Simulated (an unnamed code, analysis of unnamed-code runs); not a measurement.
# Charge state −1 of F_N in AlN (F-43m)

Wanted: the geometry of F_N at charge −1 in AlN (F-43m), and the states that it brings. We take a cell of 54 host atoms with 1 N taken out and 1 F put in.

Main program and level: unnamed code; plane-wave PAW DFT, PBE; relaxation and single points of a defect supercell at fixed charge in a uniform background.

### Step 1. The structure

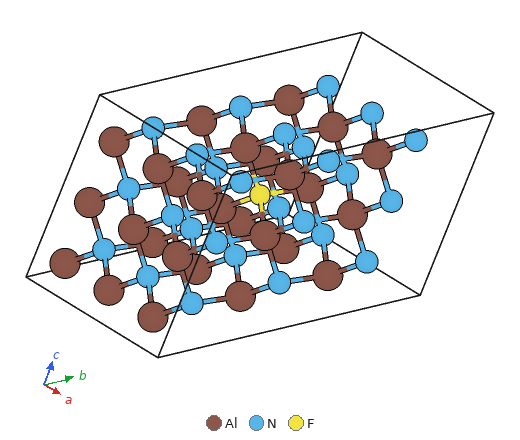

The cell as given, slightly off an axis (aluminium brown, nitrogen blue, fluorine yellow).

The cell holds 54 atoms: 27 Al, 26 N and 1 F. Cell: a = 9.339 Å, b = 9.339 Å, c = 9.339 Å, α = 60.0°, β = 60.0°, γ = 60.0°. It derives from AlN (space group F-43m). Nearest the centre at fractional (0.417, 0.417, 0.417): F28 at 0.00 Å, Al29 at 1.91 Å, Al45 at 1.91 Å, Al33 at 1.91 Å, Al27 at 1.91 Å, N46 at 3.11 Å, N34 at 3.11 Å, N30 at 3.11 Å. The cell carries charge −1.

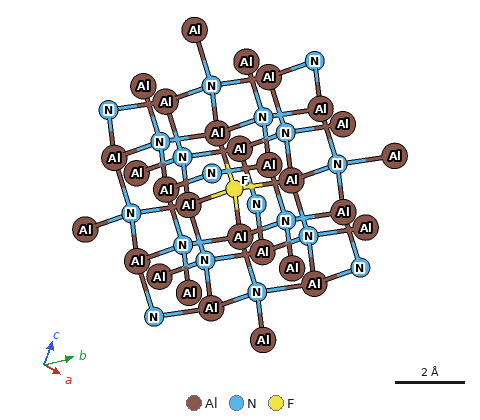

The atoms within 5 Å of the centre.

Structure file:

```xyz
54
Lattice="0.0000 6.6037 6.6037 6.6037 0.0000 6.6037 6.6037 6.6037 0.0000" Properties=species:S:1:pos:R:3 pbc="T T T"
Al    0.0000    0.0000    0.0000
N     1.1006    1.1006    1.1006
Al    2.2012    2.2012    0.0000
N     3.3019    3.3019    1.1006
Al    4.4025    4.4025    0.0000
N     5.5031    5.5031    1.1006
Al    2.2012    0.0000    2.2012
N     3.3019    1.1006    3.3019
Al    4.4025    2.2012    2.2012
N     5.5031    3.3019    3.3019
Al    6.6037    4.4025    2.2012
N     7.7044    5.5031    3.3019
Al    4.4025    0.0000    4.4025
N     5.5031    1.1006    5.5031
Al    6.6037    2.2012    4.4025
N     7.7044    3.3019    5.5031
Al    8.8050    4.4025    4.4025
N     9.9056    5.5031    5.5031
Al    0.0000    2.2012    2.2012
N     1.1006    3.3019    3.3019
Al    2.2012    4.4025    2.2012
N     3.3019    5.5031    3.3019
Al    4.4025    6.6037    2.2012
N     5.5031    7.7044    3.3019
Al    2.2012    2.2012    4.4025
N     3.3019    3.3019    5.5031
Al    4.4025    4.4025    4.4025
F     5.5031    5.5031    5.5031
Al    6.6037    6.6037    4.4025
N     7.7044    7.7044    5.5031
Al    4.4025    2.2012    6.6037
N     5.5031    3.3019    7.7044
Al    6.6037    4.4025    6.6037
N     7.7044    5.5031    7.7044
Al    8.8050    6.6037    6.6037
N     9.9056    7.7044    7.7044
Al    0.0000    4.4025    4.4025
N     1.1006    5.5031    5.5031
Al    2.2012    6.6037    4.4025
N     3.3019    7.7044    5.5031
Al    4.4025    8.8050    4.4025
N     5.5031    9.9056    5.5031
Al    2.2012    4.4025    6.6037
N     3.3019    5.5031    7.7044
Al    4.4025    6.6037    6.6037
N     5.5031    7.7044    7.7044
Al    6.6037    8.8050    6.6037
N     7.7044    9.9056    7.7044
Al    4.4025    4.4025    8.8050
N     5.5031    5.5031    9.9056
Al    6.6037    6.6037    8.8050
N     7.7044    7.7044    9.9056
Al    8.8050    8.8050    8.8050
N     9.9056    9.9056    9.9056
```

Known beforehand: the electronic dielectric constant, 4.64, and the static one, 8.51, computed on the host (DFPT, PBEsol, on the r2SCAN cell), and a cell off the functional's own equilibrium shifts the ionic part.

The cell's shortest repeat is 9.3 Å.

The run is spin-polarised, with the moment locked to 1 μB.

### Step 2. Geometry, PBE

Each atom starts 0.05 Å or so off its site in a random direction: a symmetric start keeps its symmetry, and would miss off-centre moves and Jahn–Teller distortions. Forces are taken at the zone centre alone. The cell holds 1 electron more than the neutral one, with a uniform background that keeps it neutral on the whole. The electron count is odd, so at least one spin is unpaired; this run locks the moment at 1 μB.

qm1_M1.relax_smeared/input.yaml reads:

```yaml
crystal:
  lattice:
    - [0.0, 6.60374937, 6.60374937]
    - [6.60374937, 0.0, 6.60374937]
    - [6.60374937, 6.60374937, 0.0]
  atoms:
    - { symbol: Al, position: [0.0, 0.0, 0.0] }
    - { symbol: "N", position: [0.08333333, 0.08333333, 0.08333333] }
    - { symbol: Al, position: [0.0, 0.0, 0.33333333] }
    - { symbol: "N", position: [0.08333333, 0.08333333, 0.41666667] }
    - { symbol: Al, position: [0.0, 0.0, 0.66666667] }
    - { symbol: "N", position: [0.08333333, 0.08333333, 0.75] }
    - { symbol: Al, position: [0.0, 0.33333333, 0.0] }
    - { symbol: "N", position: [0.08333333, 0.41666667, 0.08333333] }
    - { symbol: Al, position: [0.0, 0.33333333, 0.33333333] }
    - { symbol: "N", position: [0.08333333, 0.41666667, 0.41666667] }
    - { symbol: Al, position: [0.0, 0.33333333, 0.66666667] }
    - { symbol: "N", position: [0.08333333, 0.41666667, 0.75] }
    - { symbol: Al, position: [0.0, 0.66666667, 0.0] }
    - { symbol: "N", position: [0.08333333, 0.75, 0.08333333] }
    - { symbol: Al, position: [0.0, 0.66666667, 0.33333333] }
    - { symbol: "N", position: [0.08333333, 0.75, 0.41666667] }
    - { symbol: Al, position: [0.0, 0.66666667, 0.66666667] }
    - { symbol: "N", position: [0.08333333, 0.75, 0.75] }
    - { symbol: Al, position: [0.33333333, 0.0, 0.0] }
    - { symbol: "N", position: [0.41666667, 0.08333333, 0.08333333] }
    - { symbol: Al, position: [0.33333333, 0.0, 0.33333333] }
    - { symbol: "N", position: [0.41666667, 0.08333333, 0.41666667] }
    - { symbol: Al, position: [0.33333333, 0.0, 0.66666667] }
    - { symbol: "N", position: [0.41666667, 0.08333333, 0.75] }
    - { symbol: Al, position: [0.33333333, 0.33333333, 0.0] }
    - { symbol: "N", position: [0.41666667, 0.41666667, 0.08333333] }
    - { symbol: Al, position: [0.33333333, 0.33333333, 0.33333333] }
    - { symbol: F, position: [0.41666667, 0.41666667, 0.41666667] }
    - { symbol: Al, position: [0.33333333, 0.33333333, 0.66666667] }
    - { symbol: "N", position: [0.41666667, 0.41666667, 0.75] }
    - { symbol: Al, position: [0.33333333, 0.66666667, 0.0] }
    - { symbol: "N", position: [0.41666667, 0.75, 0.08333333] }
    - { symbol: Al, position: [0.33333333, 0.66666667, 0.33333333] }
    - { symbol: "N", position: [0.41666667, 0.75, 0.41666667] }
    - { symbol: Al, position: [0.33333333, 0.66666667, 0.66666667] }
    - { symbol: "N", position: [0.41666667, 0.75, 0.75] }
    - { symbol: Al, position: [0.66666667, 0.0, 0.0] }
    - { symbol: "N", position: [0.75, 0.08333333, 0.08333333] }
    - { symbol: Al, position: [0.66666667, 0.0, 0.33333333] }
    - { symbol: "N", position: [0.75, 0.08333333, 0.41666667] }
    - { symbol: Al, position: [0.66666667, 0.0, 0.66666667] }
    - { symbol: "N", position: [0.75, 0.08333333, 0.75] }
    - { symbol: Al, position: [0.66666667, 0.33333333, 0.0] }
    - { symbol: "N", position: [0.75, 0.41666667, 0.08333333] }
    - { symbol: Al, position: [0.66666667, 0.33333333, 0.33333333] }
    - { symbol: "N", position: [0.75, 0.41666667, 0.41666667] }
    - { symbol: Al, position: [0.66666667, 0.33333333, 0.66666667] }
    - { symbol: "N", position: [0.75, 0.41666667, 0.75] }
    - { symbol: Al, position: [0.66666667, 0.66666667, 0.0] }
    - { symbol: "N", position: [0.75, 0.75, 0.08333333] }
    - { symbol: Al, position: [0.66666667, 0.66666667, 0.33333333] }
    - { symbol: "N", position: [0.75, 0.75, 0.41666667] }
    - { symbol: Al, position: [0.66666667, 0.66666667, 0.66666667] }
    - { symbol: "N", position: [0.75, 0.75, 0.75] }
  host:
    repeats: [3, 3, 3]
    atoms:
      - { symbol: Al, position: [0.0, 0.0, 0.0] }
      - { symbol: "N", position: [0.25, 0.25, 0.25] }
total_charge: -1
basis:
  ecutwfc: 420
  xc_grid: 2
hamiltonian:
  xc: pbe
  pseudopotentials: { kind: paw, paw: { folder: soft_1 } }
kpoints:
  mp_grid: { grid: [1, 1, 1] }
magnetization:
  spin_polarized: true
  initial_magnetization: 1
  spin_locking: { lock_magnetization: hard }
scf:
  occupations: { method: fermi_dirac, width: 0.01 }
  max_iter: 80
output:
  forces: true
  charged_corrections:
    epsilon: 4.64
    static_epsilon: 8.51
    defect_position: [0.416667, 0.416667, 0.416667]
relax:
  f_tol: 0.01
  max_steps: 80
  random_displacement: { amplitude: 0.05, seed: 3288 }
checkpoint:
  write: "../qm1_M1.relax_smeared.run"
  compress: false
  write_wavefunctions: true
  write_every: 100000
```

Run with:

```console
dft run input.yaml --threads 4 --pin off --max-ram 7536MiB --backend cpu --events-out ev --progress --plain --runs-dir out
```

Numbers of over 12 decimals in the logs are rounded to 6 here.

The log of the run:

```text
[... repeated set-up lines and file paths are left out, and long positions are rounded to six places ...]
Engine: dft, aarch64-unknown-linux-gnu
Pseudopotentials: kind: paw
Pseudopotential: Al, paw, valence charge 3, recommended cutoff 420 eV (normal), soft_1/Al.paw
Pseudopotential: N, paw, valence charge 5, recommended cutoff 420 eV (normal), soft_1/N.paw
Pseudopotential: F, paw, valence charge 7, recommended cutoff 420 eV (normal), soft_1/F.paw
Functional definition: PBE
  parameter kappa = 0.804
  parameter beta = 0.066725
  exchange = pbe_x(kappa = kappa, mu = beta*pi^2/3)
  correlation = pbe_c(beta = beta)
Crystal: 54 atoms, lattice volume = 575.972 Å³
Basis set: ecut = 420 eV, 11191 PW (Γ), exchange–correlation on 128×128×128 points (8 copies of the dense FFT grid, shifted against one another)
Bands: 164, of which v1, the nominal top of the filled ones, is band 110 counted from 1 (109 counted from 0)
Symmetry: 1 space group operations
k-points: 1
Non-local potential: Al, projectors of the file, l = 0: 2, l = 1: 2, l = 2: 1
Non-local potential: N, projectors of the file, l = 0: 2, l = 1: 2, l = 2: 1
Non-local potential: F, projectors of the file, l = 0: 2, l = 1: 2, l = 2: 1
PAW form: soft (Blöchl's): semilocal exchange-correlation on the pseudo side does not see the compensation charge
PAW one-centre angular grid: Al, 110 points (default); XC on 64 Gauss nodes
PAW one-centre angular grid: N, 110 points (default); XC on 64 Gauss nodes
PAW one-centre angular grid: F, 110 points (default); XC on 64 Gauss nodes
Initial density: superposition of atomic densities (chi_scale 0.1, normalization cell, long waves kept (reshape's long-wave potential 0.46 eV rms))
Starting moments: Σ|m| = 1 μB on 54 of 54 sites
Initial wavefunctions: pseudopotential atomic-orbital guess
Functional: x = pbe(κ = 0.804, μ = 0.219515), c = pbe(β = 0.066725)
SCF iter   1: F=—  HF=-25410.835079 eV  |F-HF|=—  |Δ(HF+E_count)|=         —  Δρ=8.11e-2 (↑8.02e-2 ↓8.11e-2)  dr2=2.06e2  dr2_m=1.59e-2  M=1.000 μB ∫|m|=1.001 μB  β_m=0.30  ethr=3.10e-3  ⟨swp⟩=7.0  Hψ=1436  notcnv=0  defer=58
preconditioner: auto → Resta (q_TF=auto, 2.322 Å⁻¹)  ε∞=3.7  [insulator: Δε(μ)=0.087 eV  Ē_g=14.025 eV  σ=0.010 eV  W_gap=0.97  n_scr=112 (ndim 8)  ℏωp=22.9 eV  f_vac=0.000  D(μ)=2.55/eV (n_scr^D=8)  ε∞_Penn≈3.7]
spin=Collinear: Resta preconditioning applied to the charge; magnetization (m = ρ↑ − ρ↓) channel mixes plain (no charge-response kernel on spin).
SCF iter   2: F=—  HF=-25367.001585 eV  |F-HF|=—  |Δ(HF+E_count)|=    4.38e1  Δρ=3.37e-2 (↑3.26e-2 ↓3.37e-2)  dr2=4.07e1  dr2_m=9.99e-3  M=1.000 μB ∫|m|=1.012 μB  β_m=0.39  ethr=3.10e-3  ⟨swp⟩=4.0  Hψ=810  notcnv=0  defer=90
SCF iter   3: F=—  HF=-25356.644912 eV  |F-HF|=—  |Δ(HF+E_count)|=    1.04e1  Δρ=1.62e-2 (↑1.58e-2 ↓1.62e-2)  dr2=4.94e0  dr2_m=4.71e-3  M=1.000 μB ∫|m|=1.048 μB  β_m=0.48  ethr=3.10e-3  ⟨swp⟩=3.5  Hψ=624  notcnv=0  defer=96
SCF iter   4: F=—  HF=-25355.662975 eV  |F-HF|=—  |Δ(HF+E_count)|=   9.82e-1  Δρ=7.85e-3 (↑7.63e-3 ↓7.85e-3)  dr2=8.35e-1  dr2_m=1.30e-3  M=1.000 μB ∫|m|=1.091 μB  β_m=0.60  ethr=2.25e-3  ⟨swp⟩=3.0  Hψ=568  notcnv=0  defer=96
SCF iter   5: F=—  HF=-25355.585358 eV  |F-HF|=—  |Δ(HF+E_count)|=   7.76e-2  Δρ=1.16e-3 (↑1.14e-3 ↓1.16e-3)  dr2=2.35e-2  dr2_m=9.25e-5  M=1.000 μB ∫|m|=1.138 μB  β_m=0.69  ethr=3.81e-4  ⟨swp⟩=3.0  Hψ=477  notcnv=0  defer=96
SCF iter   6: F=—  HF=-25355.592979 eV  |F-HF|=—  |Δ(HF+E_count)|=   7.62e-3  Δρ=4.19e-4 (↑4.19e-4 ↓4.13e-4)  dr2=3.16e-3  dr2_m=1.77e-5  M=1.000 μB ∫|m|=1.148 μB  β_m=0.73  ethr=1.07e-5  ⟨swp⟩=5.5  Hψ=630  notcnv=0  defer=94
SCF iter   7: F=—  HF=-25355.593992 eV  |F-HF|=—  |Δ(HF+E_count)|=   1.01e-3  Δρ=1.73e-4 (↑1.73e-4 ↓1.65e-4)  dr2=6.21e-4  dr2_m=4.22e-6  M=1.000 μB ∫|m|=1.151 μB  β_m=0.72  ethr=1.44e-6  ⟨swp⟩=2.0  Hψ=506  notcnv=0  defer=94
SCF iter   8: F=—  HF=-25355.594598 eV  |F-HF|=—  |Δ(HF+E_count)|=   6.06e-4  Δρ=4.07e-5 (↑4.07e-5 ↓3.77e-5)  dr2=3.04e-5  dr2_m=6.25e-7  M=1.000 μB ∫|m|=1.153 μB  β_m=0.86  ethr=2.84e-7  ⟨swp⟩=2.0  Hψ=401  notcnv=0  defer=94
SCF iter   9: F=—  HF=-25355.594605 eV  |F-HF|=—  |Δ(HF+E_count)|=   6.96e-6  Δρ=1.99e-5 (↑1.99e-5 ↓1.79e-5)  dr2=7.93e-6  dr2_m=6.57e-8  M=1.000 μB ∫|m|=1.153 μB  β_m=0.75  ethr=1.39e-8  ⟨swp⟩=2.0  Hψ=453  notcnv=0  defer=94
SCF iter  10: F=—  HF=-25355.594604 eV  |F-HF|=—  |Δ(HF+E_count)|=   1.44e-6  Δρ=5.15e-6 (↑5.15e-6 ↓4.98e-6)  dr2=4.78e-7  dr2_m=2.34e-8  M=1.000 μB ∫|m|=1.153 μB  β_m=0.78  ethr=1.14e-9  ⟨swp⟩=4.0  Hψ=774  notcnv=0
SCF iter  11: F=-25355.594604 eV  HF=-25355.594604 eV  |F-HF|=1.47e-8  |Δ(HF+E_count)|=   1.06e-7  Δρ=1.88e-6 (↑1.88e-6 ↓1.49e-6)  dr2=4.38e-8  dr2_m=5.30e-9  M=1.000 μB ∫|m|=1.153 μB  ethr=2.18e-10  ⟨swp⟩=3.0  Hψ=719  notcnv=0
SCF 1 converged in 11 iterations: F = -25355.594604 eV  dr2 = 4.38e-8
  greatest PAW one-centre occupation: 0.954 electrons in one spin orbital (limit 2), on the F atom at site 27 (counted from 0), in its partial waves of l = 0
relax step   1: F+E_penalty+E_count = -25355.59460413 eV  Δ(F+E_penalty+E_count) = +0.000e0 eV  max|allowed force component| = 3.038e0 eV/Å  Δτ_max = 0.0000 Å  (11 SCF iters, dr2 threshold 2.50e-6 eV, accepted)
[...]
relax step   9: F+E_penalty+E_count = -25358.61406498 eV  Δ(F+E_penalty+E_count) = -5.888e-2 eV  max|allowed force component| = 4.984e-1 eV/Å  Δτ_max = 0.1953 Å  (5 SCF iters, dr2 threshold 1.00e-4 eV, accepted)
relax step  10: F+E_penalty+E_count = -25358.66201072 eV  Δ(F+E_penalty+E_count) = -4.795e-2 eV  max|allowed force component| = 5.972e-1 eV/Å  Δτ_max = 0.1227 Å  (5 SCF iters, dr2 threshold 1.00e-4 eV, accepted)
relax step  11: F+E_penalty+E_count = -25358.71862763 eV  Δ(F+E_penalty+E_count) = -5.662e-2 eV  max|allowed force component| = 1.251e-1 eV/Å  Δτ_max = 0.2000 Å  (5 SCF iters, dr2 threshold 1.00e-4 eV, accepted)
relax step  12: F+E_penalty+E_count = -25358.71041848 eV  Δ(F+E_penalty+E_count) = +8.209e-3 eV  max|allowed force component| = 3.005e-1 eV/Å  Δτ_max = 0.0321 Å  (7 SCF iters, dr2 threshold 9.78e-7 eV, rejected (line search))
relax step  13: F+E_penalty+E_count = -25358.72463764 eV  Δ(F+E_penalty+E_count) = -6.010e-3 eV  max|allowed force component| = 5.967e-2 eV/Å  Δτ_max = 0.0157 Å  (7 SCF iters, accepted)
relax step  14: F+E_penalty+E_count = -25358.72538040 eV  Δ(F+E_penalty+E_count) = -7.428e-4 eV  max|allowed force component| = 3.587e-2 eV/Å  Δτ_max = 0.0057 Å  (6 SCF iters, dr2 threshold 2.23e-7 eV, accepted)
relax step  15: F+E_penalty+E_count = -25358.72557549 eV  Δ(F+E_penalty+E_count) = -1.951e-4 eV  max|allowed force component| = 9.034e-3 eV/Å  Δτ_max = 0.0050 Å  (5 SCF iters, dr2 threshold 2.93e-7 eV, accepted)
[...]
relax step  16: F+E_penalty+E_count = -25358.72557550 eV  Δ(F+E_penalty+E_count) = -7.261e-9 eV  max|allowed force component| = 9.037e-3 eV/Å  Δτ_max = 0.0000 Å  (2 SCF iters, accepted)
NSCF: frozen V_eff on 1 k-points
the band table was solved once a step of the walk had ended and its energy, with any forces and stress, was formed, with the checks that follow a solve (1717 applications of the Hamiltonian). They found nothing against the state; [...]
SCF converged after 2 iterations
Magnetization: 1.0000 μB (110.0000 up, 109.0000 down)
Absolute magnetization: 1.1037 μB (∫|ρ↑−ρ↓|, with the PAW one-centre terms)
Spin contamination: 0.0029 ħ² per cell (⟨S²⟩ above its minimum at these occupations)
Per-site moments (μB) at R_I (Å): [(0.00208183, 0.778712), (0.023134, 0.774088), (0.00201811, 0.774088), [... 51 left out ...]
Free energy (F): -25358.725575 eV
Harris-Foulkes:  -25358.725575 eV  (|F-HF|=1.27e-9)
Internal energy: -25358.725575 eV  (E = F + TS)
E sigma→0 (E₀):  -25358.725575 eV
Fermi energy:    10.494559 (↑ 10.581684, ↓ 9.757066) eV
--- Per-component energies (eV) ---
  E_band       = 369.572566
  E_kinetic    = 4316.991928
  E_local      = -6270.850088  (includes V_loc(G=0)·N_el)
  E_nonlocal   = 1253.515352
  E_hartree    = 2346.627707
  E_xc         = -2697.233388
  E_vxc        = -2919.133416  (∫ρ·V_xc dr)
  E_paw        = -16220.120829  (= ΣΔE_a)
  E_vpaw       = -704.229047  (= ΣTr[D̂ρ^β])
  E_aug_tail   = 0.023153  (compensation charges beyond the density's cutoff)
  E_ewald      = -8087.679410
  E_smearing   = -0.000000  (= −TS)
  E_closure    = 0.000000  (closes the sum)
  E_deformation_potential = -16.779863  (in the stress; not in F)
  Σ components = -25358.725575   (vs F -25358.725575, Δ=0.00e0)
--- Forces (eV/Å), atoms counted from 1 ---
  atom   1  Al     0.00244547     0.00186684     0.00200938
  atom   2  N     -0.00044135    -0.00903780     0.00253884
  [... 9 atoms left out ...]
  atom  12  N      0.00009261     0.00413327     0.00108057
  [... 3 atoms left out ...]
  atom  16  N     -0.00163556     0.00241471    -0.00723157
  [... 10 atoms left out ...]
  atom  27  Al    -0.00043131    -0.00295060    -0.00356316
  atom  28  F      0.00629714    -0.00063202    -0.00250696
  atom  29  Al     0.00374778     0.00338324    -0.00217394
  atom  30  N      0.00123884     0.00028362    -0.00286229
  [... 2 atoms left out ...]
  atom  33  Al     0.00080883     0.00368046    -0.00505649
  atom  34  N     -0.00137019     0.00552618    -0.00173748
  [... 10 atoms left out ...]
  atom  45  Al    -0.00160645     0.00455201     0.00089135
  atom  46  N      0.00007722    -0.00232373    -0.00138153
  [... 8 atoms left out ...]
  max |Σ_I F_I| component: 4.66e-5 eV/Å
--- Charged-cell corrections in eV (Makov–Payne, q = -1.000 e, ε = 8.510) ---
  F (periodic)     = -25358.725575  (uncorrected; the corrections below are reported, never added to it)
  E_corr1          = +0.293696  (monopole, q²α_M/2εL)
  F Makov-Payne    = -25358.431880  (F + E_corr1; no measured alignment; for a localised charge, not one spread in a band: unchecked)
  no potential alignment in this run, which stands beside a crystal: run the host's input off dft write-host-input, and read the two finished runs by dft place-levels (neither reads a slab, a wire or a sheet, whose cell leaves a vacuum)
--- Band table (eV) ---
  k-point 0 ↑: bands = ["-17.3193", "-8.0226", "-6.7971", "-6.7888", [... 156 left out ...] "17.1791", "17.6234", "17.7668", "17.7861"]
  k-point 0 ↓: bands = ["-17.3199", "-8.0021", "-6.7746", "-6.7649", [... 156 left out ...] "17.2535", "17.6470", "17.8098", "17.8528"]
--- Relaxed structure (16 steps of the walk, 15 accepted, 0 SCFs on fresh bases) ---
  F+E_penalty+E_count = -25358.72557550 eV   max|allowed force component| = 9.037e-3 eV/Å
  atoms:
    - { symbol: Al, position: [0.002161, -0.002722, -0.001535] }
    - { symbol: N, position: [0.081545, 0.077740, 0.086125] }
    [... 9 atoms left out ...]
    - { symbol: N, position: [0.069906, 0.416112, 0.756962] }
    [... 3 atoms left out ...]
    - { symbol: N, position: [0.081543, 0.753101, 0.411890] }
    [... 10 atoms left out ...]
    - { symbol: Al, position: [0.350025, 0.329791, 0.321841] }
    - { symbol: F, position: [0.337325, 0.482555, 0.510131] }
    - { symbol: Al, position: [0.311529, 0.319505, 0.724579] }
    - { symbol: N, position: [0.424167, 0.416090, 0.756990] }
    [... 2 atoms left out ...]
    - { symbol: Al, position: [0.329595, 0.683263, 0.324731] }
    - { symbol: N, position: [0.420644, 0.753105, 0.411892] }
    [... 10 atoms left out ...]
    - { symbol: Al, position: [0.665513, 0.329811, 0.321817] }
    - { symbol: N, position: [0.747111, 0.413254, 0.413626] }
    [... 8 atoms left out ...]
```

The job ended after 70 s (4 threads of Arm Neoverse V1, shared host; peak memory 0.9 GiB).

(Continued in part 2 of 2.)

[Logs are printed without paths, hosts, clocks, repeated set-up lines and the standing remarks that a program may print on its own settings, such as how far it seeks lower states.]

[Hosts, paths, dates, database ids (printed as entryN), source tags and the programs' standing remarks are cut or masked in the printed files.]

[A defect's name tells the site on which it was built; relaxed atoms can leave that site.]

[For some hosts the program warned that the k-mesh of the response run may be too coarse for force constants and the static dielectric constant; such warnings are not shown here.]
